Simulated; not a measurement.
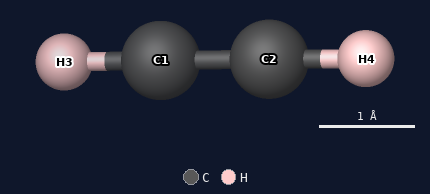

Fig. 1: The structure (ball-and-stick view, seen at a tilt; atoms are numbered from 1 in the order of the input). Bond lengths as drawn: C–C 1.20 Å and C–H 1.07 Å.

**Single-point calculation of C$_{2}$H$_{2}$**

- system: C$_{2}$H$_{2}$
- method: RKS wB97M-V/def2-TZVPPD

The input adds 3 ghost centres (basis functions without nuclei or electrons, not drawn) at the places of a partner molecule, so the energy is that in the basis of the pair. The geometry: rigid move from PBE0-D4/def2-TZVP.

The input
```yaml
crystal:
  periodic: [false, false, false]
  atoms:
    - {symbol: C, position_ang: [-0.412477, -0.755458, -1.522439]}
    - {symbol: C, position_ang: [0.304097, 0.185395, -1.710762]}
    - {symbol: H, position_ang: [-1.046240, -1.594301, -1.352196]}
    - {symbol: H, position_ang: [0.944759, 1.020169, -1.875083]}
basis:
  gaussian:
    orbitals: "def2-TZVPPD.json"
    ghost_atoms:
      - {symbol: Se, position_ang: [0.552821, 0.130912, 2.722577]}
      - {symbol: H, position_ang: [-0.600312, 0.908834, 2.262572]}
      - {symbol: H, position_ang: [0.342791, 0.570818, 4.109050]}
hamiltonian: {xc: {name: wB97M-V}}
```

Run on 4 threads of Arm Neoverse V2, 23 GiB of memory available, shared host.

Command:
```bash
dft run in.yaml --threads 4 --pin off --events-out ev --progress --plain --max-ram 9574MiB
```

The program's output
```
Functional definition: wB97M-V
  name "wB97M-V"
  cite "Mardirossian & Head-Gordon, J. Chem. Phys. 144, 214110 (2016) doi:10.1063/1.4952647"
  cite "Becke, J. Chem. Phys. 107, 8554 (1997) doi:10.1063/1.475007"
  cite "Vydrov & Van Voorhis, J. Chem. Phys. 133, 244103 (2010) doi:10.1063/1.3521275"
  # Of w^i u^j: cxij and so on, Table III.
  parameter omega = 0.3/bohr
  parameter cx = 0.15
  parameter cx01 = 1.007
  parameter cx10 = 0.259
  parameter css00 = 0.443
  parameter css04 = -1.437
  parameter css10 = -4.535
  parameter css20 = -3.390
  parameter css43 = 4.278
  parameter cos00 = 1.000
  parameter cos10 = 1.358
  parameter cos20 = 2.924
  parameter cos21 = -8.812
  parameter cos60 = -1.390
  parameter cos61 = 9.142
  parameter b = 6.0
  parameter c = 0.01
  gx(w, u) = 1 - cx + cx01*u + cx10*w
  gss(w, u) = css00 + css04*u^4 + css10*w + css20*w^2 + css43*w^4*u^3
  gos(w, u) = cos00 + cos10*w + (cos20 + cos21*u)*w^2 + (cos60 + cos61*u)*w^6
  exchange = spin_sum(e_x_unif_sr(omega)*gx(b97_w, b97_u_x)) + cx*exact_x_sr(omega) + exact_x_lr(omega)
  correlation = spin_sum(e_c_pw_mod_same_spin*gss(b97_w, b97_u_same))
      + integral(e_c_pw_mod_opposite_spin*gos(b97_w_opposite, b97_u_opposite)) + vv10(b, c)
985 factors; their error is unknown
267 factors; integrals over basis functions are off by at most 3.6e-5 eV
mean field evaluation 1: about -2101.8119 eV, gradient 3.2e1 eV
mean field evaluation 2: about -2103.2916 eV, gradient 1.9e1 eV
mean field evaluation 4: about -2104.1373 eV, gradient 6.2e-2 eV
mean field evaluation 8: about -2104.1337 eV, gradient 6.5e-4 eV
mean field -2104.13373498 eV, -77.3254885273 hartree, gradient 1.1e-5 eV, S^2 0.000000; 0 other end points of the search recorded, 0 dependent functions left out
reference -2104.13378163 eV, -77.3254902418 hartree; 7, 7 occupied and 192, 192 virtual orbitals, 985 factors
Total energy: -2104.13378163 eV, -77.3254902418 hartree
```

Key numbers

| quantity | value |
| --- | --- |
| outcome | converged |
| total energy | −2104.1338 eV |
| SCF solution under orbital rotations | stable |
| wall time | 2.5 s (CPU time 9.2 s) |
| peak memory | 0.42 GiB |
